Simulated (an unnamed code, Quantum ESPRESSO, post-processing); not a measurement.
# Ti2NCl2 MXene, 1 layer: response to a perpendicular field, part 5 of 7

How does Ti2NCl2 MXene, 1 layer respond to a gate-like field without added charge?

Quantum ESPRESSO 7.5; plane-wave DFT, vdW-DF-cx, GBRV ultrasoft pseudopotentials made under PBE; geometry and cross-check by the unnamed code with PAW datasets.

So far. Step 11 (Self-consistent run: field 0.4 V/Å): The dipole goes from 0.0000 to 0.1362 e Å, 0.3404 e Å per V/Å. Step 12 (Electrostatic potential): The slope in the vacuum is 0.400 eV/Å for an applied 0.40 V/Å, as it should be.

### Step 13. Bands along a path: field 0.4 V/Å

f3.bands.in reads:

```
&control
  prefix = 'f3.bands'
  outdir = './out'
  pseudo_dir = './pseudo'
  calculation = 'bands'
  tefield = .true.
  dipfield = .true.
/
&system
  ibrav = 0
  nat = 5
  ntyp = 3
  ecutwfc = 40
  ecutrho = 200
  input_dft = 'vdw-df-cx'
  occupations = 'smearing'
  smearing = 'fd'
  degauss = 0.004
  edir = 3
  emaxpos = 0.97
  eopreg = 0.04
  eamp = 0.00777876
  nbnd = 27
/
&electrons
  conv_thr = 1e-07
  mixing_beta = 0.4
  electron_maxstep = 120
  mixing_mode = 'local-TF'
/
ATOMIC_SPECIES
  Cl  35.4500  cl_pbe_v1.4.uspp.F.UPF
  Ti  47.8670  ti_pbe_v1.4.uspp.F.UPF
  N   14.0070  n_pbe_v1.2.uspp.F.UPF
CELL_PARAMETERS angstrom
  3.23399195550872 0.00000000000000 0.00000000000000
  -1.61699597775436 2.80071918910506 0.00000000000000
  0.00000000000000 0.00000000000000 22.85066623300000
ATOMIC_POSITIONS crystal
  Cl  0.333333333333 0.666666666667 0.381890484017
  Ti  0.666666666667 0.333333333333 0.455505861667
  N   0.000000000000 0.000000000000 0.500000001297
  Ti  0.333333333333 0.666666666667 0.544494138624
  Cl  0.666666666667 0.333333333333 0.618109514396
K_POINTS crystal_b
4
  0.0000000000 0.0000000000 0.0000000000 14
  0.5000000000 0.0000000000 0.0000000000 14
  0.3333333333 0.3333333333 0.0000000000 14
  0.0000000000 0.0000000000 0.0000000000 1
```

Started as:

```console
cp -r out/f3.save out/f3.bands.save
cp out/f3.xml out/f3.bands.xml
OMP_NUM_THREADS=1 mpirun -n 4 pw.x -nk 4 -in f3.bands.in > f3.bands.out
```

Numbers of over 12 decimals in the logs are rounded to 6 here.

Log:

```text
[banner, memory and clock lines left out]
Program PWSCF v.7.5 starts
[citation notice left out]

[...]
bravais-lattice index     =            0
     lattice parameter (alat)  =       6.1114  a.u.
     unit-cell volume          =    1396.7027 (a.u.)^3
     number of atoms/cell      =            5
     number of atomic types    =            3
     number of electrons       =        43.00
     number of Kohn-Sham states=           27
     kinetic-energy cutoff     =      40.0000  Ry
     charge density cutoff     =     200.0000  Ry
     Exchange-correlation= VDW-DF-CX
                           (   1   4  27   0   1   0   0)

[...]
PseudoPot. # 1 for Cl read from file:
     ./pseudo/cl_pbe_v1.4.uspp.F.UPF
     Pseudo is Ultrasoft + core correction, Zval =  7.0
     Generated by new atomic code, or converted to UPF format
     Using radial grid of  909 points,  6 beta functions with:
                l(1) =   0
                l(2) =   0
                l(3) =   1
                l(4) =   1
                l(5) =   2
                l(6) =   2
     Q(r) pseudized with  8 coefficients,  rinner =    1.300   1.300   1.300
                                                       1.300   1.300

     PseudoPot. # 2 for Ti read from file:
     ./pseudo/ti_pbe_v1.4.uspp.F.UPF
     Pseudo is Ultrasoft + core correction, Zval = 12.0
     Generated by new atomic code, or converted to UPF format
     Using radial grid of  851 points,  6 beta functions with:
                l(1) =   0
                l(2) =   0
                l(3) =   1
                l(4) =   1
                l(5) =   2
                l(6) =   2
     Q(r) pseudized with  6 coefficients,  rinner =    1.000   1.000   1.000
                                                       1.000   1.000

     PseudoPot. # 3 for N  read from file:
     ./pseudo/n_pbe_v1.2.uspp.F.UPF
     Pseudo is Ultrasoft + core correction, Zval =  5.0
     Generated by new atomic code, or converted to UPF format
     Using radial grid of  729 points,  4 beta functions with:
                l(1) =   0
                l(2) =   0
                l(3) =   1
                l(4) =   1
     Q(r) pseudized with  8 coefficients,  rinner =    0.900   0.900   0.900

     atomic species   valence    mass     pseudopotential
     Cl                7.00    35.45000     Cl( 1.00)
     Ti               12.00    47.86700     Ti( 1.00)
     N                 5.00    14.00700     N ( 1.00)

     No symmetry found

[...]
number of k points=    43  Fermi-Dirac smearing, width (Ry)=  0.0040
[...]
Dense  grid:    66753 G-vectors     FFT dimensions: (  27,  27, 200)

     Smooth grid:    47849 G-vectors     FFT dimensions: (  25,  25, 180)

     Check: negative core charge=   -0.000002

     The potential is recalculated from file :
     ./out/f3.bands.save/charge-density

     negative rho (up, down):  3.498E-02 0.000E+00

     %%%%%%%%%%%%%%%%%%%%%%%%%%%%%%%%%%%%%%%%%%%%%%%%%%%%%%%%%%%%%%%%%%%%%%%%
     %                                                                      %
     % You are using vdW-DF, which was implemented by the Thonhauser group. %
     % possible and the two reviews that describe the various versions:     %
     %                                                                      %
     %                                                                      %
     % If you are calculating stress with vdW-DF, please also cite:         %
     %                                                                      %
     %                                                                      %
     %%%%%%%%%%%%%%%%%%%%%%%%%%%%%%%%%%%%%%%%%%%%%%%%%%%%%%%%%%%%%%%%%%%%%%%%

     %%%%%%%%%%%%%%%%%%%%%%%%%%%%%%%%%%%%%%%%%%%%%%%%%%%%%%%%%%%%%%%%%%%%%%%%
     %                                                                      %
     %  vdW-DF NEWS:                                                        %
     %                                                                      %
     %  * vdW-DF3 is now available. DOI: 10.1021/acs.jctc.0c00471           %
     %    use with input_dft = 'vdW-DF3-opt1' or 'vdW-DF3-opt2'             %
     %                                                                      %
     %  * Unscreened and range-separated hybrid vdW-DF-cx functionals       %
     %    DOI: 10.1063/1.4986522 and 10.1088/1361-648X/ac2ad2               %
     %    use with input_dft = 'vdW-DF-cx0'    and 'vdW-DF-ahcx'            %
     %  * Unscreened and range-separated hybrid vdW-DF2-b86r functionals    %
     %    DOI: 10.1063/1.4986522 and DOI: 10.1103/PhysRevX.12.041003        %
     %    use with input_dft = 'vdW-DF2-br0' and 'vdW-DF2-ahbr'             %
     %                                                                      %
     %%%%%%%%%%%%%%%%%%%%%%%%%%%%%%%%%%%%%%%%%%%%%%%%%%%%%%%%%%%%%%%%%%%%%%%%

     Adding external electric field

     Computed dipole along edir(3) :
        Dipole                0.2573 Ry au,          0.6540 Debye
        Dipole field          0.0023 Ry au,

        E field amplitude [Ha a.u.]:  7.7788E-03
        Potential amp.        0.4530 Ry
        Total length         41.4542 bohr

     Starting wfcs are   32 randomized atomic wfcs

     Band Structure Calculation
     Davidson diagonalization with overlap

     ethr =  2.33E-10,  avg # of iterations = 53.0

     End of band structure calculation

          k = 0.0000 0.0000 0.0000 (  5967 PWs)   bands (ev):

   -56.3252 -56.2048 -32.9163 -32.5130 -32.5130 -32.4473 -32.4017 -32.4017
   -16.3233 -16.0708 -14.2966  -6.0502  -4.4687  -4.2456  -4.2456  -2.8518
    -2.1950  -2.1950  -1.6254  -1.6254   0.5315   0.5315   1.7367   1.8616
     2.4660   2.6576   2.6576

          k = 0.0357 0.0206 0.0000 (  5961 PWs)   bands (ev):

   -56.3245 -56.2048 -32.9153 -32.5212 -32.5146 -32.4430 -32.4039 -32.4015
   -16.3113 -16.0608 -14.2933  -6.0303  -4.5753  -4.2387  -4.1360  -2.8727
    -2.2373  -2.2059  -1.7086  -1.6523   0.5199   0.5575   1.7364   1.8853
     2.4319   2.6606   2.7236

[...]
```

Hardware: 4 MPI ranks of Arm Neoverse V1, shared host.

Band numbers count within the set of bands kept for display. The electronic bands at the labelled points (eV, zero at the Fermi level; # counts the bands kept):

```
point     #8     #9    #10    #11   #12   #13   #14   #15
    Γ  -2.91  -2.91  -0.75  -0.75  0.45  0.58  1.18  1.37
    M  -4.25  -3.94  -2.10   0.99  1.17  1.68  1.74  1.78
    K  -5.08  -4.42  -0.07  -0.06  0.00  1.78  1.78  1.88
    Γ  -2.91  -2.91  -0.75  -0.75  0.45  0.58  1.18  1.37
```

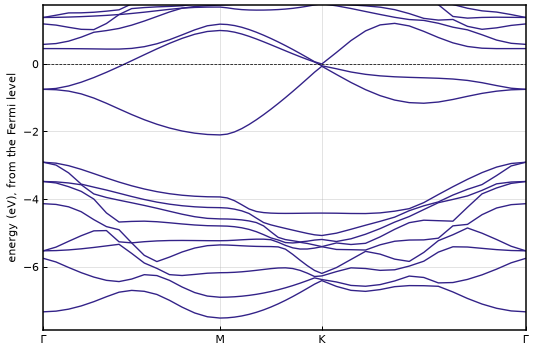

Electronic bands along the path.

Upper empty bands that drop with the field can be states of the vacuum, held by the sawtooth; they depend on the cell's width.

### Step 14. Valence density

plot_num = 0 writes the valence density.

f0.rho.in reads:

```
&inputpp
  prefix = 'f0'
  outdir = './out'
  filplot = 'f0.rho.dat'
  plot_num = 0
/
```

Started as:

```console
OMP_NUM_THREADS=1 mpirun -n 4 pp.x -in f0.rho.in > f0.rho.out
```

Log:

```text
[banner, memory and clock lines left out]
Program POST-PROC v.7.5 starts

          URL

     ./out/f0.save/

     IMPORTANT: XC functional enforced from input :
     Exchange-correlation= VDW-DF-CX
                           (   1   4  27   0   1   0   0)
     Any further DFT definition will be discarded
     Please, verify this is what you really want

     Check: negative core charge=   -0.000002

     negative rho (up, down):  3.499E-02 0.000E+00

     %%%%%%%%%%%%%%%%%%%%%%%%%%%%%%%%%%%%%%%%%%%%%%%%%%%%%%%%%%%%%%%%%%%%%%%%
     %                                                                      %
     % You are using vdW-DF, which was implemented by the Thonhauser group. %
     % possible and the two reviews that describe the various versions:     %
     %                                                                      %
     %                                                                      %
     % If you are calculating stress with vdW-DF, please also cite:         %
     %                                                                      %
     %                                                                      %
     %%%%%%%%%%%%%%%%%%%%%%%%%%%%%%%%%%%%%%%%%%%%%%%%%%%%%%%%%%%%%%%%%%%%%%%%

     %%%%%%%%%%%%%%%%%%%%%%%%%%%%%%%%%%%%%%%%%%%%%%%%%%%%%%%%%%%%%%%%%%%%%%%%
     %                                                                      %
     %  vdW-DF NEWS:                                                        %
     %                                                                      %
     %  * vdW-DF3 is now available. DOI: 10.1021/acs.jctc.0c00471           %
     %    use with input_dft = 'vdW-DF3-opt1' or 'vdW-DF3-opt2'             %
     %                                                                      %
     %  * Unscreened and range-separated hybrid vdW-DF-cx functionals       %
     %    DOI: 10.1063/1.4986522 and 10.1088/1361-648X/ac2ad2               %
     %    use with input_dft = 'vdW-DF-cx0'    and 'vdW-DF-ahcx'            %
     %  * Unscreened and range-separated hybrid vdW-DF2-b86r functionals    %
     %    DOI: 10.1063/1.4986522 and DOI: 10.1103/PhysRevX.12.041003        %
     %    use with input_dft = 'vdW-DF2-br0' and 'vdW-DF2-ahbr'             %
     %                                                                      %
     %%%%%%%%%%%%%%%%%%%%%%%%%%%%%%%%%%%%%%%%%%%%%%%%%%%%%%%%%%%%%%%%%%%%%%%%

     Adding external electric field

     Computed dipole along edir(3) :
        Dipole                0.0000 Ry au,          0.0000 Debye
        Dipole field          0.0000 Ry au,

        Potential amp.       -0.0000 Ry
        Total length         41.4542 bohr

     Calling punch_plot, plot_num =   0
     Writing data to file  f0.rho.dat
     Message from routine chdens:
     namelist plot not found or invalid, exiting

Note: The following floating-point exceptions are signalling: IEEE_UNDERFLOW_FLAG
Note: The following floating-point exceptions are signalling: IEEE_UNDERFLOW_FLAG
Note: The following floating-point exceptions are signalling: IEEE_UNDERFLOW_FLAG
Note: The following floating-point exceptions are signalling: IEEE_UNDERFLOW_FLAG
```

Read from the output:

```
electrons by integration : 43.00 e
```

The valence density, planar mean oscillates, so the rows of the table below give means over windows of 1.49 Å about each position, cut where the curve ends. Its maxima inside the range that stand out by 2 % of the span (Å: e/Å³): 9.0: 0.544, 10.5: 1.22, 12.3: 1.22, 13.8: 0.544. Its minima: 9.6: 0.329, 11.8: 0.715, 13.3: 0.329.

Mean over planes. The valence density, planar mean by z; means over each step:

```
z (Å)  valence density, planar mean (e/Å³)
 5.21                               6.6e-5
 6.70                              0.00820
 8.19                                0.334
 9.68                                0.640
11.17                                0.854
12.66                                0.847
14.15                                0.458
15.64                               0.0449
17.13                               3.2e-4
18.62                               3.8e-6
```

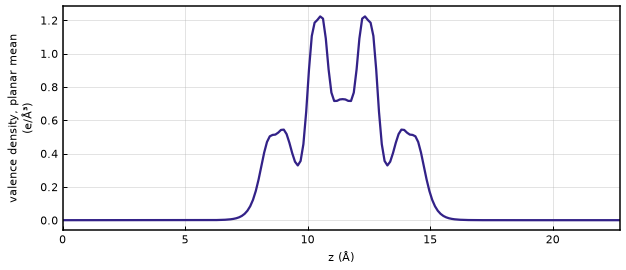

Valence density, planar mean, plotted against z.

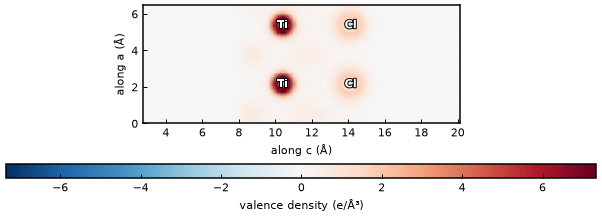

Valence density in the ca plane at fractional y = 0.333, with atoms of Ti and Cl within 0.2 Å of it. It is the smooth field of the valence electrons, not physical close to the nuclei. The far vacuum is left out of the map.

The density integrates to 43.000 electrons, as the 43 of the input ask.

### Step 15. Density by pp.x

f2.rho.in reads:

```
&inputpp
  prefix = 'f2'
  outdir = './out'
  filplot = 'f2.rho.dat'
  plot_num = 0
/
```

Started as:

```console
OMP_NUM_THREADS=1 mpirun -n 4 pp.x -in f2.rho.in > f2.rho.out
```

### Step 16. Charge moved by a field of 0.2 V/Å

Numbers from this step:

| Quantity | Value |
| --- | --- |
| largest charge moved across a plane | 0.001112 e/Å² |
| dipole step | -1.360 eV |

The planar mean oscillates, so the rows of the table below give means over windows of 2 Å about each position, cut where the curve ends. Its maxima inside the range that stand out by 2 % of the span (Å: e/Å³): 7.9: 7.6e-4, 10.4: 4.3e-4, 13.3: 2.8e-4. Its minima: 9.6: -2.8e-4, 12.5: -4.3e-4, 15.0: -7.7e-4.

Planar mean against z; means over each step:

```
z (Å)  planar mean (e/Å³)
    2              2.3e-8
    4              9.8e-7
    6              6.0e-5
    8              4.6e-4
   10              3.0e-5
   12             -9.6e-5
   14             -1.8e-4
   16             -2.7e-4
   18             -4.6e-6
   20             -5.6e-8
```

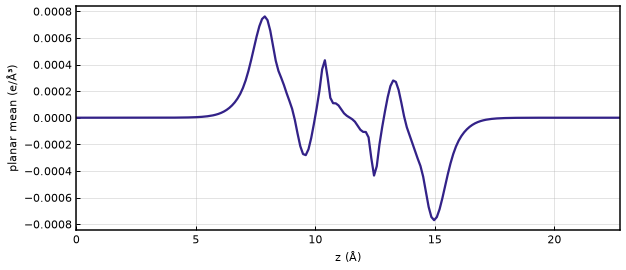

Planar mean, plotted against z.

The running integral, electrons below z oscillates, so the rows of the table below give means over windows of 2 Å about each position, cut where the curve ends. Its maxima inside the range that stand out by 2 % of the span (Å: e/Å²): 9.0: 0.00104, 11.4: 0.00111, 13.7: 0.00104. Its minima: 9.9: 8.9e-4, 12.8: 8.9e-4.

Table of running integral, electrons below z by z; means over each step:

```
z (Å)  running integral, electrons below z (e/Å²)
    2                                      1.4e-8
    4                                      5.7e-7
    6                                      3.3e-5
    8                                      6.5e-4
   10                                      9.9e-4
   12                                     0.00104
   14                                      9.1e-4
   16                                      1.3e-4
   18                                      1.8e-6
   20                                      2.3e-8
```

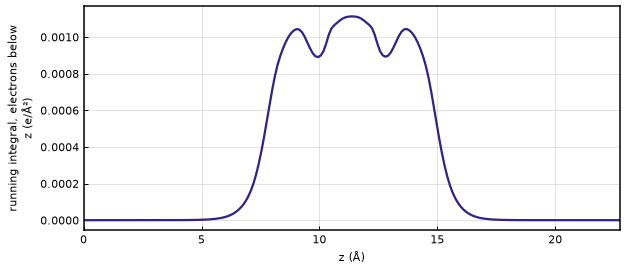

Running integral, electrons below z against z.

### Step 17. Polarisability from the dipole between 0 and 0.1 V/A

This step gave:

* change of slope in the vacuum: 0.10000 eV/Å
* polarisability a cell: 4.899 Å³
* sheet polarisability 4πα/A: 6.797 Å

Change of the potential energy, second field less first against z:

```
z (Å)  change of the potential energy, second field less first (eV)
  0.0                                                        -0.401
  2.5                                                        -0.552
  5.0                                                        -0.302
  7.5                                                       -0.0666
 10.0                                                      -0.00888
 12.5                                                       0.00310
 15.0                                                        0.0454
 17.5                                                         0.268
 20.0                                                         0.518
 22.5                                                         0.180
```

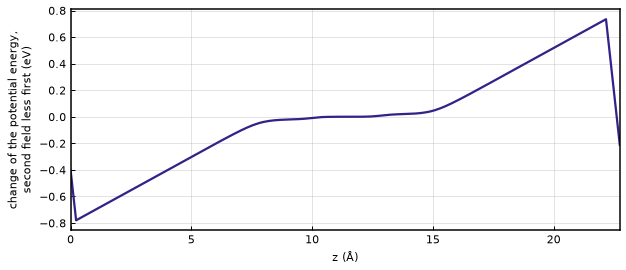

Change of the potential energy, second field less first against z.

### Step 18. Dipole against field

Dipole along the normal, dipole moment against applied field:

```
applied field (V/Å)  dipole along the normal, dipole moment (e·Å)
              0.000                                             0
              0.100                                        0.0340
              0.200                                        0.0681
              0.400                                         0.136
```

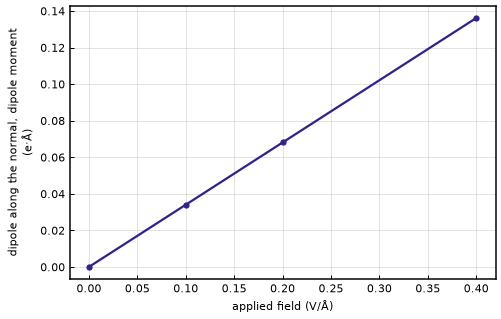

Dipole along the normal, dipole moment, plotted against applied field.

### Step 19. Cross-check with the unnamed code: field 0.1 V/Å

A second code with its own PAW datasets, on the same atoms.

Level of this step: plane-wave DFT, PBE, unnamed-code PAW (unnamed code).

input.yaml reads:

```yaml
crystal:
  lattice:
    - [3.2339919555, 0.0, 0.0]
    - [-1.6169959778, 2.8007191891, 0.0]
    - [0.0, 0.0, 22.850666233]
  atoms:
    - { symbol: Cl, position: [0.3333333333, 0.6666666667, 0.381890484] }
    - { symbol: Ti, position: [0.6666666667, 0.3333333333, 0.4555058617] }
    - { symbol: "N", position: [0.0, 0.0, 0.5000000013] }
    - { symbol: Ti, position: [0.3333333333, 0.6666666667, 0.5444941386] }
    - { symbol: Cl, position: [0.6666666667, 0.3333333333, 0.6181095144] }
kpoints:
  mp_grid: { grid: [12, 12, 1] }
hamiltonian:
  xc: pbe
scf:
  occupations: { method: fermi_dirac, width: 0.054 }
  convergence: { dr2_threshold: 1.0e-09 }
efield:
  axis: 3
  dipole_correction: true
  ramp_position: 0.97
  ramp_width: 0.04
  amplitude: 0.1
output:
  write_potential: true
  write_density: true
  volumetric_format: npy
```

Started as:

```console
dft run input.yaml --threads 4 --pin off --max-ram 8192MiB --backend cpu --events-out ev --progress --plain --runs-dir out
```

Log:

```text
[...]
Crystal: 5 atoms, lattice volume = 206.970 Å³
Basis set: ecut = 420 eV, 4109 PW (Γ)
Bands: 27, of which v1, the nominal top of the filled ones, is band 22 counted from 1 (21 counted from 0)
Symmetry: 6 space group operations
k-points: 19 of 144 (time reversal used)
[...]
SCF iter   1: F=—  HF=-7554.155574 eV  |F-HF|=—  |Δ(HF+E_count)|=         —  Δρ=6.20e-2  dr2=1.62e1  ethr=3.10e-3  p=0.037 e·Å  D=3.22e-2 V/Å  ΔV_dip=-0.74 eV  dr2_dipole=2.09e-4  V_vac-E_F(+/−)=7.71/6.37 eV  ⟨swp⟩=8.3  Hψ=2672  notcnv=0
[...]
SCF iter  11: F=-7550.600558 eV  HF=-7550.600558 eV  |F-HF|=5.73e-11  |Δ(HF+E_count)|=   5.64e-9  Δρ=1.95e-7  dr2=5.04e-11  ethr=2.33e-12  p=0.034 e·Å  D=2.96e-2 V/Å  ΔV_dip=-0.68 eV  dr2_dipole=4.78e-13  V_vac-E_F(+/−)=5.01/3.61 eV  ⟨swp⟩=4.9  Hψ=1823  notcnv=0
SCF 1 converged in 11 iterations: F = -7550.600558 eV  dr2 = 5.04e-11
[...]
WARN: The output density's exchange-correlation potential varies sharply where the density is thin. Do not read a vacuum level from v_tot or v_xc, or from such a field of the output density. On a cell that repeats whose density bears no net charge and no dipole along the vacuum's axis use v_es (v_loc + v_h of the components); under efield.dipole_correction with no amplitude use v_es + v_field, which holds any externa [...]
SCF converged after 11 iterations
Free energy (F): -7550.600558 eV
[...]
Internal energy: -7550.580622 eV  (E = F + TS)
E sigma→0 (E₀):  -7550.590590 eV
Entropy (-TS):   -0.019935 eV (-3.987 meV/atom)
Fermi energy:    1.328548 eV
Dipole field:    D = 0.029594 V/Å  (p = 0.033849 e·Å, saw-weighted, corrected)
Work function:   not extracted (applied field tilts the vacuum); planar V_es + V_field profile in the machine report
[...]
--- Band table (eV; the first three rows and the last of 19) ---
  k-point 0: bands = [... 18 lower, -1.6193, -1.6193, 0.5830, 0.5830, 1.7841, 2.4964, 2.6846, 2.6846, ... 1 higher]
  k-point 1: bands = [... 18 lower, -2.0381, -1.7543, 0.5068, 0.7143, 1.7800, 2.3757, 2.7003, 2.8280, ... 1 higher]
  k-point 2: bands = [... 18 lower, -2.3784, -2.0443, 0.2237, 1.0287, 1.7684, 2.3064, 2.7395, 2.8651, ... 1 higher]
  k-point 18: bands = [... 18 lower, -3.8227, -3.0947, 1.2598, 1.2635, 1.3253, 3.0935, 3.0938, 3.1902, ... 1 higher]
```

Run time: 4.5 s. Hardware: 4 threads; peak memory 0.54 GiB.

Read from the output:

| Property | Result |
| --- | --- |
| free energy | -7550.6006 eV |
| energy at zero smearing | -7550.5906 eV |
| smearing term TS | 0.01994 eV |
| Fermi energy | 1.329 eV |
| dipole along the normal | 0.03385 e·Å |

At 0.1 V/Å the unnamed code's dipole is 0.0338 e Å against 0.0340 from pw.x, under another functional.

[end of part 5 of 7]

[Logs are printed without paths, hosts, clocks, repeated set-up lines and the standing remarks that a program may print on its own settings, such as how far it seeks lower states.]

[Hosts, paths, dates, database ids (printed as entryN), source tags and the programs' standing remarks are cut or masked in the printed files.]

[Maps of the electrostatic potential energy from the unnamed code leave out the sawtooth potential of an applied field or a dipole correction, so their vacuum need not be flat; planar profiles and work functions include it.]
